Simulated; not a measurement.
**C₇H₅BrO₂: a spread of methods and bases**

How do the results and run time of C₇H₅BrO₂ respond when the settings are drawn wide?

The runs use an electronic-structure code, Gaussian basis; the settings change from run to run.

2 further runs of the same task are left out: 2 set aside as unsound or not needed.

### Step 1. The relaxed structure

An earlier PBE0-D4 in a triple-zeta def2 set relaxation fixed the geometry.

15 atoms, charge 0, spin multiplicity 1.

Atoms are counted from 1 here; the program's logs count them from 0.

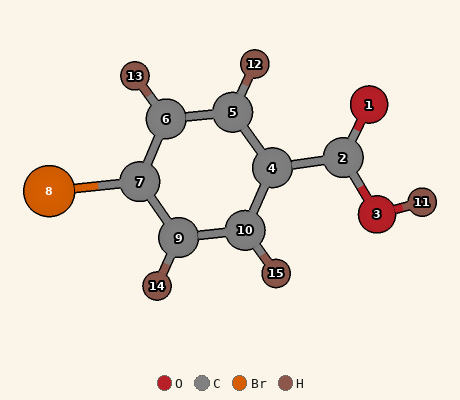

The geometry (oxygen red, carbon grey, bromine orange, hydrogen brown); atoms are numbered from 1 in the order of the file.

Geometry (Å):

```xyz
15
charge 0, multiplicity 1
O     2.9674   -0.1610   -0.4536
C     1.9002   -0.6311   -0.7509
O     1.7800   -1.6467   -1.6236
C     0.6003   -0.1729   -0.2142
C     0.6050    0.8757    0.6998
C    -0.5803    1.3443    1.2338
C    -1.7731    0.7530    0.8438
Br   -3.3942    1.3847    1.5662
C    -1.7982   -0.2929   -0.0658
C    -0.6054   -0.7539   -0.5941
H     2.6777   -1.8651   -1.9085
H     1.5536    1.3153    0.9830
H    -0.5837    2.1595    1.9454
H    -2.7403   -0.7396   -0.3556
H    -0.6090   -1.5692   -1.3056
```

### Step 2. wB97X/def2-SVP

Options: atoms shaken by 0.03 Å.

in.yaml reads:

```yaml
crystal:
  periodic: [false, false, false]
  atoms:
    - {symbol: O, position_ang: [2.936559, -0.095466, -0.408069]}
    - {symbol: C, position_ang: [1.914037, -0.664230, -0.710490]}
    - {symbol: O, position_ang: [1.821809, -1.682387, -1.650683]}
    - {symbol: C, position_ang: [0.542781, -0.195503, -0.182171]}
    - {symbol: C, position_ang: [0.594473, 0.968061, 0.692139]}
    - {symbol: C, position_ang: [-0.536976, 1.314491, 1.205190]}
    - {symbol: C, position_ang: [-1.803809, 0.766870, 0.836983]}
    - {symbol: Br, position_ang: [-3.418701, 1.345736, 1.609305]}
    - {symbol: C, position_ang: [-1.769827, -0.290289, -0.076791]}
    - {symbol: C, position_ang: [-0.616958, -0.756500, -0.625899]}
    - {symbol: H, position_ang: [2.747556, -1.862105, -1.855458]}
    - {symbol: H, position_ang: [1.529464, 1.320639, 0.959427]}
    - {symbol: H, position_ang: [-0.519074, 2.097203, 1.955043]}
    - {symbol: H, position_ang: [-2.718032, -0.732744, -0.365492]}
    - {symbol: H, position_ang: [-0.596225, -1.574638, -1.343470]}
basis:
  gaussian: {orbitals: def2-SVP}
hamiltonian: {xc: {name: wB97X}}
```

The run is started by

```bash
dft run in.yaml --threads 4 --pin off --events-out ev --progress --plain --max-ram 41984MiB --backend cpu
```

The program printed:

```text
Functional definition: wB97X
  name "wB97X"
  cite "Chai & Head-Gordon, J. Chem. Phys. 128, 084106 (2008) doi:10.1063/1.2834918"
  cite "Becke, J. Chem. Phys. 107, 8554 (1997) doi:10.1063/1.475007"
  parameter omega = 0.3/bohr
  parameter cx = 0.157706
  parameter cx1 = 0.726479
  parameter cx2 = 1.04760
  parameter cx3 = -5.70635
  parameter cx4 = 13.2794
  parameter css1 = -4.33879
  parameter css2 = 18.2308
  parameter css3 = -31.7430
  parameter css4 = 17.2901
  parameter cos1 = 2.37031
  parameter cos2 = -11.3995
  parameter cos3 = 6.58405
  parameter cos4 = -3.78132
  # The coefficients of nought are those of the uniform gas.
  exchange = spin_sum(e_x_unif_sr(omega)*poly(b97_u_x, 1 - cx, cx1, cx2, cx3, cx4)) + cx*exact_x_sr(omega)
      + exact_x_lr(omega)
  correlation = spin_sum(e_c_pw_same_spin*poly(b97_u_same, 1, css1, css2, css3, css4))
      + integral(e_c_pw_opposite_spin*poly(b97_u_opposite, 1, cos1, cos2, cos3, cos4))
1836 factors; integrals over basis functions are off by at most 1.3e-3 eV
403 factors; integrals over basis functions are off by at most 5.4e-6 eV
mean field evaluation 1: about -81454.5239 eV, gradient 5.7e1 eV
mean field evaluation 2: about -81455.1891 eV, gradient 6.0e1 eV
mean field evaluation 4: about -81461.2719 eV, gradient 3.9e0 eV
mean field evaluation 8: about -81461.5225 eV, gradient 2.5e-1 eV
mean field evaluation 16: about -81461.5228 eV, gradient 1.4e-3 eV
mean field -81461.52282728 eV, -2993.6557472993 hartree, gradient 7.0e-5 eV, S^2 0.000000; 0 other end points of the search recorded, 0 dependent functions left out
reference -81461.52279638 eV, -2993.6557461635 hartree; 49, 49 occupied and 134, 134 virtual orbitals, 1836 factors
Total energy: -81461.52279638 eV, -2993.6557461635 hartree
```

Wall time 9 s (4 threads of AMD EPYC 7R13, shared host); peak memory 0.85 GiB.

### Step 3. wB97X/6-31G

Options: coordinates scaled by 1.05, the search for lower states set to off.

in.yaml reads:

```yaml
crystal:
  periodic: [false, false, false]
  atoms:
    - {symbol: O, position_ang: [3.115804, -0.169095, -0.476325]}
    - {symbol: C, position_ang: [1.995234, -0.662698, -0.788451]}
    - {symbol: O, position_ang: [1.868992, -1.729033, -1.704739]}
    - {symbol: C, position_ang: [0.630360, -0.181526, -0.224961]}
    - {symbol: C, position_ang: [0.635274, 0.919473, 0.734810]}
    - {symbol: C, position_ang: [-0.609348, 1.411487, 1.295491]}
    - {symbol: C, position_ang: [-1.861806, 0.790612, 0.886033]}
    - {symbol: Br, position_ang: [-3.563887, 1.453969, 1.644527]}
    - {symbol: C, position_ang: [-1.888143, -0.307535, -0.069054]}
    - {symbol: C, position_ang: [-0.635639, -0.791561, -0.623824]}
    - {symbol: H, position_ang: [2.811568, -1.958321, -2.003971]}
    - {symbol: H, position_ang: [1.631257, 1.381076, 1.032119]}
    - {symbol: H, position_ang: [-0.612937, 2.267463, 2.042698]}
    - {symbol: H, position_ang: [-2.877289, -0.776603, -0.373422]}
    - {symbol: H, position_ang: [-0.639430, -1.647699, -1.370931]}
basis:
  gaussian: {orbitals: 6-31G}
hamiltonian: {xc: {name: wB97X}}
scf: {lower_state_search: off}
output: {forces: true}
```

The command is unchanged.

The program printed:

```text
Functional definition: wB97X
  name "wB97X"
  cite "Chai & Head-Gordon, J. Chem. Phys. 128, 084106 (2008) doi:10.1063/1.2834918"
  cite "Becke, J. Chem. Phys. 107, 8554 (1997) doi:10.1063/1.475007"
  parameter omega = 0.3/bohr
  parameter cx = 0.157706
  parameter cx1 = 0.726479
  parameter cx2 = 1.04760
  parameter cx3 = -5.70635
  parameter cx4 = 13.2794
  parameter css1 = -4.33879
  parameter css2 = 18.2308
  parameter css3 = -31.7430
  parameter css4 = 17.2901
  parameter cos1 = 2.37031
  parameter cos2 = -11.3995
  parameter cos3 = 6.58405
  parameter cos4 = -3.78132
  # The coefficients of nought are those of the uniform gas.
  exchange = spin_sum(e_x_unif_sr(omega)*poly(b97_u_x, 1 - cx, cx1, cx2, cx3, cx4)) + cx*exact_x_sr(omega)
      + exact_x_lr(omega)
  correlation = spin_sum(e_c_pw_same_spin*poly(b97_u_same, 1, css1, css2, css3, css4))
      + integral(e_c_pw_opposite_spin*poly(b97_u_opposite, 1, cos1, cos2, cos3, cos4))
these checks for a lower state are left out or cut short: stability, starts, cluster_reference, orbital_swaps, neighbouring_geometries, increment
1458 factors; integrals over basis functions are off by at most 4.3e-4 eV
459 factors; integrals over basis functions are off by at most 3.6e-6 eV
mean field evaluation 1: about -81458.1081 eV, gradient 5.5e1 eV
mean field evaluation 2: about -81455.8269 eV, gradient 7.1e1 eV
mean field evaluation 4: about -81464.4468 eV, gradient 4.7e0 eV
mean field evaluation 8: about -81464.6353 eV, gradient 2.5e-1 eV
mean field evaluation 16: about -81464.6356 eV, gradient 9.1e-4 eV
mean field -81464.63559903 eV, -2993.7701395512 hartree, gradient 8.2e-6 eV, S^2 0.000000; 0 other end points of the search recorded, 0 dependent functions left out
the calculation of the forces begins
reference -81464.63557083 eV, -2993.7701385146 hartree; 49, 49 occupied and 71, 71 virtual orbitals, 1458 factors
Total energy: -81464.63557083 eV, -2993.7701385146 hartree
Atom 0 at     3.115804    -0.169095    -0.476325 Å, force    -2.367384    -1.143184    -0.746706 eV/Å
Atom 1 at     1.995234    -0.662698    -0.788451 Å, force    -0.086366     0.654146     0.578706 eV/Å
Atom 2 at     1.868992    -1.729033    -1.704739 Å, force     1.796554     1.077648     0.750120 eV/Å
Atom 3 at     0.630360    -0.181526    -0.224961 Å, force    -0.636894     0.274600     0.304412 eV/Å
Atom 4 at     0.635274     0.919473     0.734810 Å, force    -0.727863    -0.501570    -0.359714 eV/Å
Atom 5 at    -0.609348     1.411487     1.295491 Å, force    -0.154259    -0.889686    -0.760901 eV/Å
Atom 6 at    -1.861806     0.790612     0.886033 Å, force     1.636972    -0.626531    -0.717003 eV/Å
Atom 7 at    -3.563887     1.453969     1.644527 Å, force     0.892789    -0.346720    -0.396703 eV/Å
Atom 8 at    -1.888143    -0.307535    -0.069054 Å, force     0.964904     0.584259     0.406760 eV/Å
Atom 9 at    -0.635639    -0.791561    -0.623824 Å, force     0.126156     0.694348     0.593451 eV/Å
Atom 10 at     2.811568    -1.958321    -2.003971 Å, force    -1.493106     0.206273     0.337068 eV/Å
Atom 11 at     1.631257     1.381076     1.032119 Å, force    -1.474414    -0.681180    -0.437426 eV/Å
Atom 12 at    -0.612937     2.267463     2.042698 Å, force    -0.013611    -1.291228    -1.125627 eV/Å
Atom 13 at    -2.877289    -0.776603    -0.373422 Å, force     1.481836     0.718796     0.468843 eV/Å
Atom 14 at    -0.639430    -1.647699    -1.370931 Å, force     0.054687     1.270029     1.104721 eV/Å
Dipole moment:    -0.031783    -0.218787    -0.187469 e Å
Checks for a lower state left out: stability, starts, cluster_reference, orbital_swaps, neighbouring_geometries, increment
```

Run time: 6 s. Hardware: 4 threads of AMD EPYC 7R13, shared host; peak memory 0.38 GiB.

Largest force 2.733 eV/Å, dipole 1.39 D.

### Step 4. wPBEh/cc-pVTZ

Options: the search for lower states set to full.

in.yaml reads:

```yaml
crystal:
  periodic: [false, false, false]
  atoms:
    - {symbol: O, position_ang: [2.967432, -0.161043, -0.453643]}
    - {symbol: C, position_ang: [1.900223, -0.631141, -0.750905]}
    - {symbol: O, position_ang: [1.779992, -1.646698, -1.623561]}
    - {symbol: C, position_ang: [0.600343, -0.172881, -0.214248]}
    - {symbol: C, position_ang: [0.605023, 0.875689, 0.699819]}
    - {symbol: C, position_ang: [-0.580331, 1.344273, 1.233801]}
    - {symbol: C, position_ang: [-1.773149, 0.752964, 0.843841]}
    - {symbol: Br, position_ang: [-3.394178, 1.384732, 1.566216]}
    - {symbol: C, position_ang: [-1.798231, -0.292890, -0.065766]}
    - {symbol: C, position_ang: [-0.605371, -0.753867, -0.594118]}
    - {symbol: H, position_ang: [2.677684, -1.865067, -1.908544]}
    - {symbol: H, position_ang: [1.553578, 1.315310, 0.982970]}
    - {symbol: H, position_ang: [-0.583749, 2.159488, 1.945427]}
    - {symbol: H, position_ang: [-2.740275, -0.739622, -0.355640]}
    - {symbol: H, position_ang: [-0.608981, -1.569237, -1.305649]}
basis:
  gaussian: {orbitals: cc-pVTZ}
hamiltonian: {xc: {name: wPBEh}}
scf: {lower_state_search: full}
```

The run is started by

```bash
dft run in.yaml --threads 4 --pin off --events-out ev --progress --plain --max-ram 41984MiB --backend cuda --devices 0, --max-vram 37GiB
```

The program printed:

```text
Functional definition: wPBEh
  name "wPBEh"
  cite "Heyd, Scuseria & Ernzerhof, J. Chem. Phys. 118, 8207 (2003) doi:10.1063/1.1564060"
  cite "Krukau, Vydrov, Izmaylov & Scuseria, J. Chem. Phys. 125, 224106 (2006) doi:10.1063/1.2404663"
  cite "Heyd & Scuseria, J. Chem. Phys. 120, 7274 (2004) doi:10.1063/1.1668634"
  cite "Ernzerhof & Perdew, J. Chem. Phys. 109, 3313 (1998) doi:10.1063/1.476928"
  cite "Perdew, Burke & Ernzerhof, Phys. Rev. Lett. 77, 3865 (1996) doi:10.1103/PhysRevLett.77.3865"
  parent pbe
  parameter a = 0.25
  parameter omega = 0.11/bohr
  exchange = wpbe_x - a*pbe_x_sr(omega) + a*exact_x_sr(omega)
  correlation = pbe_c
2258 factors; their error is unknown
138 factors; integrals over basis functions are off by at most 2.8e-7 eV
mean field evaluation 1: about -81451.3316 eV, gradient 8.2e1 eV
mean field evaluation 2: about -81435.3873 eV, gradient 1.2e2 eV
mean field evaluation 4: about -81465.5172 eV, gradient 1.4e1 eV
mean field evaluation 8: about -81465.8750 eV, gradient 2.5e-1 eV
mean field evaluation 16: about -81466.0929 eV, gradient 6.9e-4 eV
mean field -81466.09290861 eV, -2993.8236946905 hartree, gradient 6.6e-5 eV, S^2 0.000000; 0 other end points of the search recorded, 0 dependent functions left out
reference -81466.09295133 eV, -2993.8236962605 hartree; 49, 49 occupied and 334, 334 virtual orbitals, 2258 factors
Total energy: -81466.09295133 eV, -2993.8236962605 hartree
```

Wall time 2.6 s (1 × H100 (card shared with other runs) with 4 threads of AMD EPYC 7R13, shared host); peak host memory 0.91 GiB.

### Step 5. HSE06/def2-mTZVPP

This run has charge -1, multiplicity 2, D4 dispersion.

Edit in.yaml of step 4 so:

```diff
@@ -19,4 +19,6 @@
 basis:
-  gaussian: {orbitals: cc-pVTZ}
-hamiltonian: {xc: {name: wPBEh}}
-scf: {lower_state_search: full}
+  gaussian: {orbitals: def2-mTZVPP}
+total_charge: -1
+magnetization: {spin_polarized: true, initial_magnetization: 1}
+hamiltonian: {xc: {name: HSE06}, dispersion: d4}
+output: {forces: true}
```

The run is started by

```bash
dft run in.yaml --threads 4 --pin off --events-out ev --progress --plain --max-ram 41984MiB --backend cpu
```

The program printed:

```text
Functional definition: HSE06
  name "HSE06"
  cite "Heyd, Scuseria & Ernzerhof, J. Chem. Phys. 118, 8207 (2003) doi:10.1063/1.1564060"
  cite "Krukau, Vydrov, Izmaylov & Scuseria, J. Chem. Phys. 125, 224106 (2006) doi:10.1063/1.2404663"
  cite "Heyd & Scuseria, J. Chem. Phys. 120, 7274 (2004) doi:10.1063/1.1668634"
  cite "Ernzerhof & Perdew, J. Chem. Phys. 109, 3313 (1998) doi:10.1063/1.476928"
  cite "Perdew, Burke & Ernzerhof, Phys. Rev. Lett. 77, 3865 (1996) doi:10.1103/PhysRevLett.77.3865"
  parent pbe
  parameter a = 0.25
  parameter omega = 0.11/bohr
  # The whole range is PBE's own exchange, as in plane waves. The composition of these papers is wPBEh.
  exchange = pbe_x - a*pbe_x_sr(omega) + a*exact_x_sr(omega)
  correlation = pbe_c
2215 factors; integrals over basis functions are off by at most 1.1e-3 eV
140 factors; integrals over basis functions are off by at most 4.1e-7 eV
mean field evaluation 1: about -81452.7179 eV, gradient 5.0e1 eV
mean field evaluation 2: about -81430.9758 eV, gradient 8.0e1 eV
mean field evaluation 4: about -81463.0898 eV, gradient 1.1e1 eV
mean field evaluation 8: about -81463.6738 eV, gradient 4.9e-1 eV
mean field evaluation 16: about -81463.6750 eV, gradient 3.2e-3 eV
mean field evaluation 32: about -81462.8950 eV, gradient 5.6e0 eV
mean field -81463.67497022 eV, -2993.7348370934 hartree, gradient 2.3e-5 eV, S^2 0.760431; 3 other end points of the search recorded, 0 dependent functions left out
the calculation of the forces begins
reference -81463.67501025 eV, -2993.7348385646 hartree; 50, 49 occupied and 192, 193 virtual orbitals, 2215 factors
Total energy: -81464.09534556 eV, -2993.7502856022 hartree
Atom 0 at     2.967432    -0.161043    -0.453643 Å, force     2.742289     0.733275     0.350326 eV/Å
Atom 1 at     1.900223    -0.631141    -0.750905 Å, force    -4.048085     1.056662     1.347921 eV/Å
Atom 2 at     1.779992    -1.646698    -1.623561 Å, force     0.244507    -1.394914    -1.241999 eV/Å
Atom 3 at     0.600343    -0.172881    -0.214248 Å, force     3.082519    -1.259773    -1.425227 eV/Å
Atom 4 at     0.605023     0.875689     0.699819 Å, force    -0.619089     1.239499     1.146865 eV/Å
Atom 5 at    -0.580331     1.344273     1.233801 Å, force     1.145441     0.142713     0.002956 eV/Å
Atom 6 at    -1.773149     0.752964     0.843841 Å, force    -0.397616     0.155116     0.178717 eV/Å
Atom 7 at    -3.394178     1.384732     1.566216 Å, force    -0.651790     0.252271     0.289204 eV/Å
Atom 8 at    -1.798231    -0.292890    -0.065766 Å, force     0.441156    -0.780040    -0.727813 eV/Å
Atom 9 at    -0.605371    -0.753867    -0.594118 Å, force    -1.758969    -0.284914    -0.062102 eV/Å
Atom 10 at     2.677684    -1.865067    -1.908544 Å, force    -0.112552     0.130057     0.125086 eV/Å
Atom 11 at     1.553578     1.315310     0.982970 Å, force     0.012098     0.025061     0.021161 eV/Å
Atom 12 at    -0.583749     2.159488     1.945427 Å, force     0.028255     0.071342     0.058735 eV/Å
Atom 13 at    -2.740275    -0.739622    -0.355640 Å, force    -0.068490    -0.054579    -0.041667 eV/Å
Atom 14 at    -0.608981    -1.569237    -1.305649 Å, force    -0.039674    -0.031776    -0.022165 eV/Å
Dipole moment:    -0.897514     0.053952     0.141891 e Å
```

Run time: 22 s. Hardware: 4 threads of AMD EPYC 7R13, shared host; peak memory 1.5 GiB.

Largest force 4.395 eV/Å, ⟨S²⟩ 0.760.

### Step 6. CAM-B3LYP/aug-cc-pVDZ

Set apart from the defaults: atoms shaken by 0.08 Å, D4 dispersion.

in.yaml reads:

```yaml
crystal:
  periodic: [false, false, false]
  atoms:
    - {symbol: O, position_ang: [2.867252, -0.234157, -0.356714]}
    - {symbol: C, position_ang: [1.887918, -0.510491, -0.670105]}
    - {symbol: O, position_ang: [1.805829, -1.657623, -1.703864]}
    - {symbol: C, position_ang: [0.640021, -0.146953, -0.218596]}
    - {symbol: C, position_ang: [0.683651, 0.910926, 0.671742]}
    - {symbol: C, position_ang: [-0.358940, 1.319087, 1.126021]}
    - {symbol: C, position_ang: [-1.856320, 0.791181, 0.840173]}
    - {symbol: Br, position_ang: [-3.404194, 1.310831, 1.649112]}
    - {symbol: C, position_ang: [-1.739250, -0.288097, -0.024018]}
    - {symbol: C, position_ang: [-0.542114, -0.779784, -0.635457]}
    - {symbol: H, position_ang: [2.654118, -1.882722, -1.890813]}
    - {symbol: H, position_ang: [1.495274, 1.241938, 0.872598]}
    - {symbol: H, position_ang: [-0.646607, 2.193917, 1.834346]}
    - {symbol: H, position_ang: [-2.689819, -0.658501, -0.198102]}
    - {symbol: H, position_ang: [-0.487750, -1.518525, -1.448099]}
basis:
  gaussian: {orbitals: aug-cc-pVDZ}
hamiltonian: {xc: {name: CAM-B3LYP}, dispersion: d4}
output: {forces: true}
```

The run is started by

```bash
dft run in.yaml --threads 4 --pin off --events-out ev --progress --plain --max-ram 41984MiB --backend cuda --devices 0, --max-vram 37GiB
```

The program printed:

```text
Functional definition: CAM-B3LYP
  name "CAM-B3LYP"
  cite "Yanai, Tew & Handy, Chem. Phys. Lett. 393, 51 (2004) doi:10.1016/j.cplett.2004.06.011"
  cite "Iikura, Tsuneda, Yanai & Hirao, J. Chem. Phys. 115, 3540 (2001) doi:10.1063/1.1383587"
  cite "Becke, Phys. Rev. A 38, 3098 (1988) doi:10.1103/PhysRevA.38.3098"
  cite "Lee, Yang & Parr, Phys. Rev. B 37, 785 (1988) doi:10.1103/PhysRevB.37.785"
  cite "Vosko, Wilk & Nusair, Can. J. Phys. 58, 1200 (1980) doi:10.1139/p80-159"
  parameter alpha = 0.19
  parameter beta = 0.46
  parameter omega = 0.33/bohr
  parameter ac = 0.81
  # Exact exchange under (alpha + beta erf(omega r))/r, Becke's under what is left of 1/r.
  exchange = (1 - alpha - beta)*b88_x + beta*b88_x_sr(omega) + alpha*exact_x + beta*exact_x_lr(omega)
  correlation = (1 - ac)*vwn5_c + ac*lyp_c
2924 factors; integrals over basis functions are off by at most 5.9e-4 eV
1212 factors; integrals over basis functions are off by at most 7.8e-6 eV
mean field evaluation 1: about -81458.4349 eV, gradient 8.4e1 eV
mean field evaluation 2: about -81453.7158 eV, gradient 9.6e1 eV
mean field evaluation 4: about -81474.4668 eV, gradient 8.9e0 eV
mean field evaluation 8: about -81474.6600 eV, gradient 1.8e-1 eV
mean field evaluation 16: about -81474.6602 eV, gradient 6.5e-4 eV
mean field -81474.66021113 eV, -2994.1385372507 hartree, gradient 7.4e-5 eV, S^2 0.000000; 0 other end points of the search recorded, 0 dependent functions left out
the calculation of the forces begins
reference -81474.66040444 eV, -2994.1385443548 hartree; 49, 49 occupied and 239, 239 virtual orbitals, 2924 factors
Total energy: -81475.09351856 eV, -2994.1544610052 hartree
Atom 0 at     2.867252    -0.234157    -0.356714 Å, force    16.307332     5.501706     5.398311 eV/Å
Atom 1 at     1.887918    -0.510491    -0.670105 Å, force   -11.710290    -9.020898    -8.169099 eV/Å
Atom 2 at     1.805829    -1.657623    -1.703864 Å, force    -4.809783     2.668514     2.046050 eV/Å
Atom 3 at     0.640021    -0.146953    -0.218596 Å, force    -3.851125    -1.186425    -1.163804 eV/Å
Atom 4 at     0.683651     0.910926     0.671742 Å, force    -1.662435    -7.196976    -5.732373 eV/Å
Atom 5 at    -0.358940     1.319087     1.126021 Å, force   -16.403851     6.651219     6.857131 eV/Å
Atom 6 at    -1.856320     0.791181     0.840173 Å, force     7.447912    -1.526080    -1.446730 eV/Å
Atom 7 at    -3.404194     1.310831     1.649112 Å, force    -0.424179     0.486178     0.356802 eV/Å
Atom 8 at    -1.739250    -0.288097    -0.024018 Å, force    -0.207975     0.977763     0.340494 eV/Å
Atom 9 at    -0.542114    -0.779784    -0.635457 Å, force     0.674851     1.788233     1.011712 eV/Å
Atom 10 at     2.654118    -1.882722    -1.890813 Å, force     4.224278    -0.961275    -0.834453 eV/Å
Atom 11 at     1.495274     1.241938     0.872598 Å, force    10.540274     4.530507     2.761019 eV/Å
Atom 12 at    -0.646607     2.193917     1.834346 Å, force     1.984697    -1.082149    -0.897713 eV/Å
Atom 13 at    -2.689819    -0.658501    -0.198102 Å, force    -1.812250    -1.739675    -1.156549 eV/Å
Atom 14 at    -0.487750    -1.518525    -1.448099 Å, force    -0.297456     0.109357     0.629201 eV/Å
Dipole moment:    -0.269552     0.122083     0.109285 e Å
```

It took 2.9 s on 1 × H100 (card shared with other runs) with 4 threads of AMD EPYC 7R13, shared host; peak host memory 1 GiB.

Largest force 18.983 eV/Å, dipole 1.52 D.

(Part 1 of 2 ends here.)
